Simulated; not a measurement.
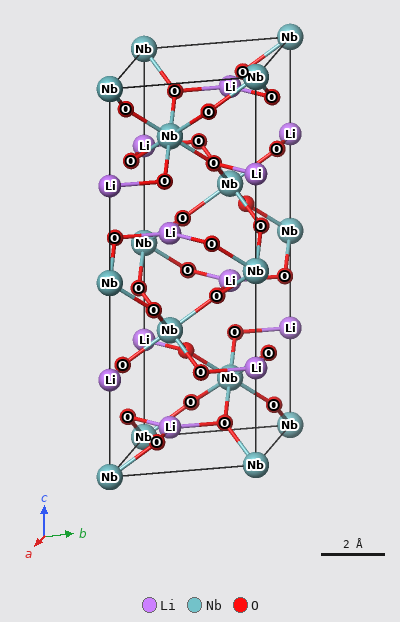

*The structure as given in the input (ball-and-stick view of the cell 3 times as large as that of the calculation, set on its symmetry axes, seen slightly off an axis).*

Single-point calculation, with input and output: LiNbO3

The run: single-point calculation of LiNbO3 (R-3c, 10 atoms in the cell). Method and program: DFT LDA, scalar-relativistic, plane waves, PAW, PAW set soft_1, no spin polarisation.

The structure derives from an entry of the Crystallography Open Database. Figures and captions count atoms from 1; the log counts them from 0 in places.

Input file
```yaml
crystal:
  lattice:
    - [2.4427, 1.4102935026, 4.2928333333]
    - [-2.4427, 1.4102935026, 4.2928333333]
    - [0.0, -2.8205870051, 4.2928333333]
  atoms:
    - { symbol: Li, position: [0.25, 0.25, 0.25] }
    - { symbol: Li, position: [0.75, 0.75, 0.75] }
    - { symbol: Nb, position: [0.0, 0.0, 0.0] }
    - { symbol: Nb, position: [0.5, 0.5, 0.5] }
    - { symbol: O, position: [0.1254179676, 0.3745820324, 0.75] }
    - { symbol: O, position: [0.75, 0.1254179676, 0.3745820324] }
    - { symbol: O, position: [0.3745820324, 0.75, 0.1254179676] }
    - { symbol: O, position: [0.8745820324, 0.6254179676, 0.25] }
    - { symbol: O, position: [0.25, 0.8745820324, 0.6254179676] }
    - { symbol: O, position: [0.6254179676, 0.25, 0.8745820324] }
basis:
  ecutwfc: 520.0
kpoints:
  mp_grid: { grid: [6, 6, 6] }
hamiltonian:
  xc: lda
  pseudopotentials: { kind: paw, paw: { folder: soft_1 } }
scf:
  occupations: { method: gaussian, width: 0.05 }
output:
  forces: true
  stress: true
  eigenvalues: true
  write_density: true
  write_potential: true
  elf: true
  volumetric_format: npy
```

Machine: 2 threads of Arm Neoverse N1, 98 GiB of memory available, shared host.

Run as:
```bash
dft run input.yaml --threads 2 --pin off --max-ram 4096MiB --backend cpu --events-out ev --progress --plain --runs-dir out
```

The program's output
```
Warning: [file] the record states the generating functional pbe (its physics header spells it `PBE`), which answers neither for hamiltonian.xc's functional nor for the lda family's — results may be inconsistent (PPs are generated against a specific XC)
Warning: [file] the record states the generating functional pbe (its physics header spells it `PBE`), which answers neither for hamiltonian.xc's functional nor for the lda family's — results may be inconsistent (PPs are generated against a specific XC)
Warning: [file] the record states the generating functional pbe (its physics header spells it `PBE`), which answers neither for hamiltonian.xc's functional nor for the lda family's — results may be inconsistent (PPs are generated against a specific XC)
Engine: dft, aarch64-unknown-linux-gnu
Pseudopotentials: kind: paw
Pseudopotential: Li, paw, valence charge 3, recommended cutoff 420 eV (normal), [file]
Pseudopotential: Nb, paw, valence charge 13, recommended cutoff 420 eV (normal), [file]
Pseudopotential: O, paw, valence charge 6, recommended cutoff 420 eV (normal), [file]
Functional definition: SPW92
  exchange = slater_x
  correlation = pw_c
Crystal: 10 atoms, lattice volume = 88.731 Å³
Basis set: ecut = 520 eV, 2361 PW (Γ)
Bands: 44, of which v1, the nominal top of the filled ones, is band 34 counted from 1 (33 counted from 0)
Symmetry: 12 space group operations
Space group: R-3c (ITA 167), of the structure as read, at distance tolerance 4.5e-5 Å
k-points: 32 of 216
Non-local potential: Li, projectors of the file, l = 0: 3, l = 1: 2, l = 2: 1
Non-local potential: Nb, projectors of the file, l = 0: 3, l = 1: 2, l = 2: 2, l = 3: 1
Non-local potential: O, projectors of the file, l = 0: 2, l = 1: 2, l = 2: 1
PAW form: soft (Blöchl's): semilocal exchange-correlation on the pseudo side does not see the compensation charge
PAW frozen core: Nb, regenerated for the run's functional, and the local potential with it (the file was generated under x = pbe(κ = 0.804, μ = 0.2195149727645171), c = pbe(β = 0.06672455060314922))
PAW frozen core: O, regenerated for the run's functional, and the local potential with it (the file was generated under x = pbe(κ = 0.804, μ = 0.2195149727645171), c = pbe(β = 0.06672455060314922))
PAW one-centre angular grid: Li, 110 points (default); XC on 64 Gauss nodes
PAW one-centre angular grid: Nb, 590 points (default); XC on 64 Gauss nodes
PAW one-centre angular grid: O, 110 points (default); XC on 64 Gauss nodes
Initial density: superposition of atomic densities (chi_scale 0.1, normalization cell, long waves kept (reshape's long-wave potential 0.00 eV rms))
Initial wavefunctions: pseudopotential atomic-orbital guess
Functional: x = slater, c = lda
SCF iter   1: F=—  HF=-12631.859591 eV  |F-HF|=—  |Δ(HF+E_count)|=         —  Δρ=1.16e-1  dr2=1.00e1  ethr=3.10e-3  ⟨swp⟩=6.1  Hψ=5670  notcnv=0  defer=13
preconditioner: auto → Resta (q_TF=auto, 2.610 Å⁻¹)  ε∞=3.7  [insulator: Δε(μ)=4.779 eV  Ē_g=18.570 eV  σ=0.050 eV  W_gap=1.00  n_scr=26 (ndim 8)  ℏωp=30.5 eV  f_vac=0.000  D(μ)=0.00/eV (n_scr^D=0)  ε∞_Penn≈3.7]
SCF iter   2: F=—  HF=-12629.672601 eV  |F-HF|=—  |Δ(HF+E_count)|=    2.19e0  Δρ=4.83e-2  dr2=7.91e-1  ethr=3.10e-3  ⟨swp⟩=3.0  Hψ=2730  notcnv=0  defer=127
SCF iter   3: F=—  HF=-12629.523503 eV  |F-HF|=—  |Δ(HF+E_count)|=   1.49e-1  Δρ=2.32e-2  dr2=2.10e-1  ethr=1.16e-3  ⟨swp⟩=3.0  Hψ=2113  notcnv=0  defer=127
SCF iter   4: F=—  HF=-12629.487693 eV  |F-HF|=—  |Δ(HF+E_count)|=   3.58e-2  Δρ=7.84e-3  dr2=2.44e-2  ethr=3.08e-4  ⟨swp⟩=2.0  Hψ=1474  notcnv=0  defer=127
SCF iter   5: F=—  HF=-12629.483900 eV  |F-HF|=—  |Δ(HF+E_count)|=   3.79e-3  Δρ=1.24e-3  dr2=6.41e-4  ethr=3.59e-5  ⟨swp⟩=3.0  Hψ=2517  notcnv=0  defer=127
SCF iter   6: F=—  HF=-12629.483829 eV  |F-HF|=—  |Δ(HF+E_count)|=   7.13e-5  Δρ=1.33e-4  dr2=8.44e-6  ethr=9.43e-7  ⟨swp⟩=2.0  Hψ=2365  notcnv=0  defer=127
SCF iter   7: F=—  HF=-12629.483826 eV  |F-HF|=—  |Δ(HF+E_count)|=   3.00e-6  Δρ=1.11e-5  dr2=6.39e-8  ethr=1.47e-10  ⟨swp⟩=14.5  Hψ=10977  notcnv=0
SCF iter   8: F=-12629.483826 eV  HF=-12629.483826 eV  |F-HF|=4.55e-11  |Δ(HF+E_count)|=   9.07e-9  Δρ=1.00e-6  dr2=8.82e-10  ethr=9.40e-11  ⟨swp⟩=5.9  Hψ=8077  notcnv=0
SCF 1 converged in 8 iterations: F = -12629.483826 eV  dr2 = 8.82e-10
  greatest PAW one-centre occupation: 1.000 electrons in one spin orbital (limit 2), on the Li atom at site 1 (counted from 0), in its partial waves of l = 0
SCF converged after 8 iterations
Free energy (F): -12629.483826 eV
Harris-Foulkes:  -12629.483826 eV  (|F-HF|=4.55e-11)
Internal energy: -12629.483826 eV  (E = F + TS)
E sigma→0 (E₀):  -12629.483826 eV
Fermi energy:    11.152681 eV
--- Per-component energies (eV) ---
  E_band       = -370.178569
  E_kinetic    = 1832.795075
  E_local      = -3820.056061  (includes V_loc(G=0)·N_el)
  E_nonlocal   = 479.253194
  E_hartree    = 1333.916986
  E_xc         = -782.693293
  E_vxc        = -983.918818  (∫ρ·V_xc dr)
  E_paw        = -6904.505260  (= ΣΔE_a)
  E_vpaw       = -546.087328  (= ΣTr[D̂ρ^β])
  E_aug_tail   = 0.001484  (compensation charges beyond the density's cutoff)
  E_ewald      = -4769.628867
  E_core_change = 1.432916  (= ΣΔE_core)
  E_smearing   = -0.000000  (= −TS)
  E_closure    = 0.000000  (closes the sum)
  Σ components = -12629.483826   (vs F -12629.483826, Δ=0.00e0)
--- Forces (eV/Å), atoms counted from 1 ---
  atom   1  Li     0.00000000    -0.00000000    -0.00000000
  atom   2  Li    -0.00000000     0.00000000     0.00000000
  atom   3  Nb    -0.00000000     0.00000000     0.00000000
  atom   4  Nb    -0.00000000     0.00000000     0.00000000
  atom   5  O     -1.54985556    -0.00000000    -0.00000000
  atom   6  O      0.77492778    -1.34221429     0.00000000
  atom   7  O      0.77492778     1.34221429    -0.00000000
  atom   8  O      1.54985556    -0.00000000     0.00000000
  atom   9  O     -0.77492778     1.34221429    -0.00000000
  atom  10  O     -0.77492778    -1.34221429     0.00000000
  max |Σ_I F_I| component: 2.22e-16 eV/Å
--- Stress (GPa, compression-positive) ---
       47.853787      -0.000000      -0.000000
       -0.000000      47.853787      -0.000000
       -0.000000      -0.000000      45.257701
  P = ⅓ Tr σ = 46.9884 GPa (469.884 kbar)
--- Band table (eV; the first three rows and the last of 32) ---
  k-point 0: bands = ["-43.8216", "-43.7826", "-31.8135", "-31.8072", "-20.5843", "-20.5843", "-20.5801", "-20.2262", "-20.2262", "-20.1730", "-7.8385", "-7.3497", "-7.3497", "-5.0802", "-5.0802", "-5.0682", "3.7374", "3.7374", "3.7963", "4.1313", "4.1313", "6.1387", "7.1904", "7.1904", "7.9029", "7.9771", "8.6709", "9.0899", "9.0899", "9.1311", "9.1311", "9.3678", "9.3678", "9.6303", "12.7317", "12.7317", "12.9324", "15.5399", "15.5399", "16.6542", "17.9219", "19.5102", "19.5102", "20.9979"]
  k-point 1: bands = ["-43.8189", "-43.7851", "-31.8133", "-31.8076", "-20.5644", "-20.5624", "-20.5549", "-20.2539", "-20.2526", "-20.2023", "-7.6759", "-7.2243", "-7.2215", "-5.2862", "-5.2682", "-5.2550", "3.9794", "4.0297", "4.0507", "4.2882", "4.3465", "6.0752", "6.9149", "7.1563", "7.6270", "7.8258", "8.3812", "8.7434", "8.8725", "9.0289", "9.0589", "9.2639", "9.3761", "9.5072", "13.0524", "13.1613", "13.3194", "15.6104", "15.6232", "16.3474", "18.2710", "19.3260", "19.4626", "20.9360"]
  k-point 2: bands = ["-43.8117", "-43.7922", "-31.8123", "-31.8089", "-20.5068", "-20.5011", "-20.4846", "-20.3271", "-20.3226", "-20.2811", "-7.2224", "-6.8797", "-6.8610", "-5.8229", "-5.7323", "-5.7266", "4.5476", "4.5886", "4.6305", "5.0001", "5.0641", "5.9908", "6.2633", "6.7114", "6.7493", "7.4647", "7.4921", "7.8741", "8.7020", "9.0090", "9.0440", "9.2287", "9.3826", "9.3937", "13.8324", "13.9263", "14.1524", "15.4076", "15.4688", "15.6882", "19.1069", "19.4117", "19.7314", "20.7226"]
  k-point 31: bands = ["-43.8020", "-43.8020", "-31.8105", "-31.8105", "-20.4124", "-20.4124", "-20.4124", "-20.4124", "-20.3898", "-20.3898", "-6.5715", "-6.5715", "-6.3279", "-6.3279", "-6.3279", "-6.3279", "5.2389", "5.2389", "5.2389", "5.2389", "5.5220", "5.5220", "6.2718", "6.2718", "6.2718", "6.2718", "7.2882", "7.2882", "9.0095", "9.0095", "9.1326", "9.1326", "9.1326", "9.1326", "14.6377", "14.6377", "15.1760", "15.1760", "15.1760", "15.1760", "19.7028", "19.7028", "20.6041", "20.6041"]
```

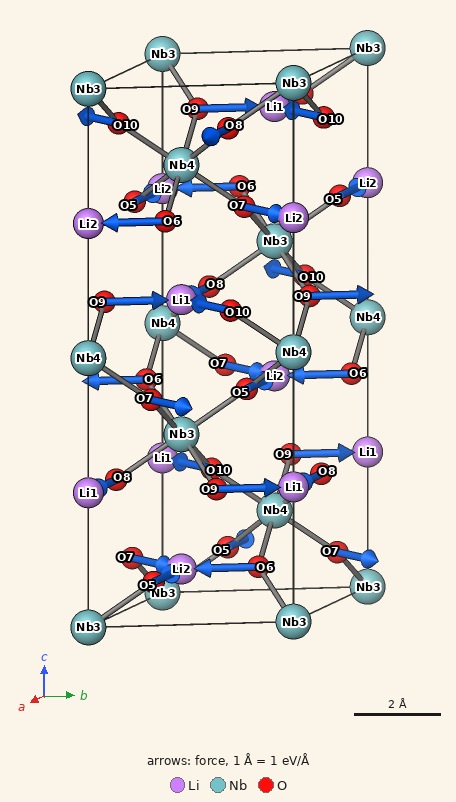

*Forces on the atoms as blue arrows (ball-and-stick view of the cell 3 times as large as that of the calculation, set on its symmetry axes, seen slightly off an axis; atoms are numbered from 1 in the order of the input).*

The largest act on all 6 O atoms (1.55 eV/Å). The geometry is not a stationary point of this energy.

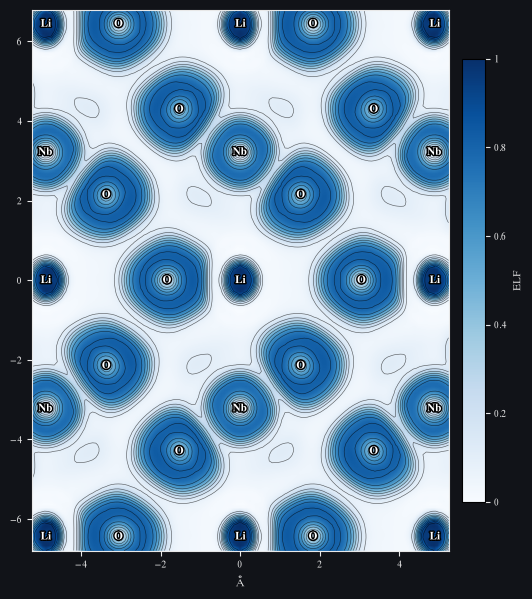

*Electron localisation function on the (100) plane of the conventional cell.*

Li–O (1.83 Å): the ELF is about 0.60 at the midpoint. Nb–O (1.87 Å): the ELF peaks at about 0.80 in the valence shell of O, 0.5 Å from its nucleus, and drops to about 0.25 between the two atoms. The strong features right at Li and Nb lie inside the PAW spheres (semicore, d or f shells) and say nothing about bonding. Core electrons are frozen (PAW), so the fields are smoothed inside the atomic spheres.

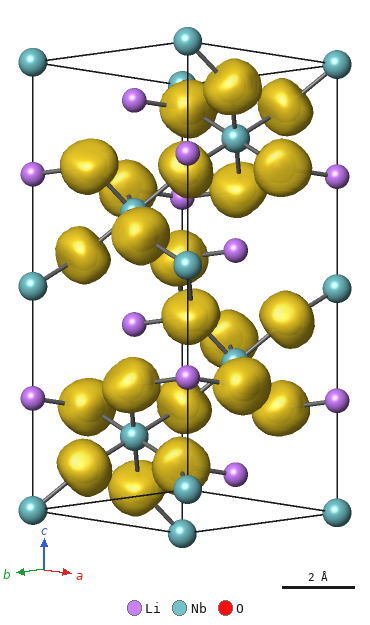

*Isosurface of the ELF at 0.75 (yellow), seen at an oblique angle. Only the valence region is drawn (cores and ρ < 0.01 e/Å³ removed). Sticks mark near contacts. The outline is the cell set on symmetry axes.*

Values along the shortest contacts: Li–O (1.83 Å): the ELF is about 0.60 at the midpoint. Nb–O (1.87 Å): the ELF peaks at about 0.80 in the valence shell of O, 0.5 Å from its nucleus, and drops to about 0.25 between the two atoms.

Key numbers

- outcome: converged
- space group (tolerance 0.01 Å): R-3c (167)
- electrons treated: 68
- free energy: −12629.4838 eV
- Fermi energy: 11.153 eV
- gap on the k-point mesh: 3.05 eV
- pressure: 46.99 GPa
- largest force (length of the vector): 1.550 eV/Å
- wall time: 15 s (CPU time 30 s)
- peak memory: 0.44 GiB

Notes

The program warns: the PAW datasets were made with another functional. The cell is under a pressure of 47 GPa at this level, so it is not at its equilibrium volume.
